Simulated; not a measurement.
# Single-point calculation, with input and output: CH2BNSe

- system: CH2BNSe
- method: RKS B3LYP-D4/def2-TZVPP

The geometry comes from this level: PBE0-D4/def2-TZVP.

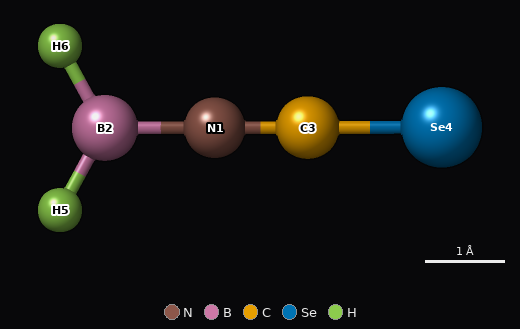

The input geometry (ball-and-stick view, seen on its broad side; atoms are numbered from 1 in the order of the input).

## The input
```yaml
crystal:
  periodic: [false, false, false]
  atoms:
    - {symbol: N, position_ang: [0.031692, -0.181063, -0.016928]}
    - {symbol: B, position_ang: [-0.204850, 1.194307, 0.108132]}
    - {symbol: C, position_ang: [0.231142, -1.346120, -0.122068]}
    - {symbol: Se, position_ang: [0.518472, -3.025697, -0.273521]}
    - {symbol: H, position_ang: [0.324673, 1.786837, 0.998503]}
    - {symbol: H, position_ang: [-0.927268, 1.724084, -0.680350]}
basis:
  gaussian: {orbitals: def2-TZVPP}
hamiltonian: {xc: {name: B3LYP}, dispersion: d4}
```

Launched with:
```bash
dft run in.yaml --threads 2 --pin off --events-out ev --progress --plain --max-ram 4352MiB
```

## Output
```
Functional definition: B3LYP
  name "B3LYP"
  cite "Stephens, Devlin, Chabalowski & Frisch, J. Phys. Chem. 98, 11623 (1994) doi:10.1021/j100096a001"
  cite "Becke, Phys. Rev. A 38, 3098 (1988) doi:10.1103/PhysRevA.38.3098"
  cite "Lee, Yang & Parr, Phys. Rev. B 37, 785 (1988) doi:10.1103/PhysRevB.37.785"
  cite "Vosko, Wilk & Nusair, Can. J. Phys. 58, 1200 (1980) doi:10.1139/p80-159"
  parameter a0 = 0.2
  parameter ax = 0.72
  parameter ac = 0.81
  exchange = (1 - a0 - ax)*slater_x + ax*b88_x + a0*exact_x
  correlation = (1 - ac)*vwn_rpa_c + ac*lyp_c
1031 factors; their error is unknown
mean field evaluation 1: about -68575.3839 eV, gradient 7.3e1 eV
mean field evaluation 2: about -68527.0270 eV, gradient 1.5e2 eV
mean field evaluation 4: about -68585.9516 eV, gradient 2.7e1 eV
mean field evaluation 8: about -68587.5064 eV, gradient 1.8e-1 eV
mean field evaluation 16: about -68587.8389 eV, gradient 4.7e-5 eV
mean field -68587.83886885 eV, -2520.5565879232 hartree, gradient 4.7e-5 eV, S^2 0.000000; 0 other end points of the search recorded, 0 dependent functions left out
reference -68587.83911296 eV, -2520.5565968942 hartree; 27, 27 occupied and 142, 142 virtual orbitals, 1031 factors
Total energy: -68588.02464685 eV, -2520.5634151388 hartree
```

## Results in brief

| quantity | value |
| --- | --- |
| outcome | converged |
| total energy | −68588.0246 eV |
| mean-field energy | −68587.8391 eV |
| dispersion energy | −0.1855 eV |
| SCF solution under orbital rotations | stable |
| hardware | 2 threads of Arm Neoverse V2, 23 GiB of memory available, shared host |
| wall time | 2 s (CPU time 4 s) |
| peak memory | 0.34 GiB |
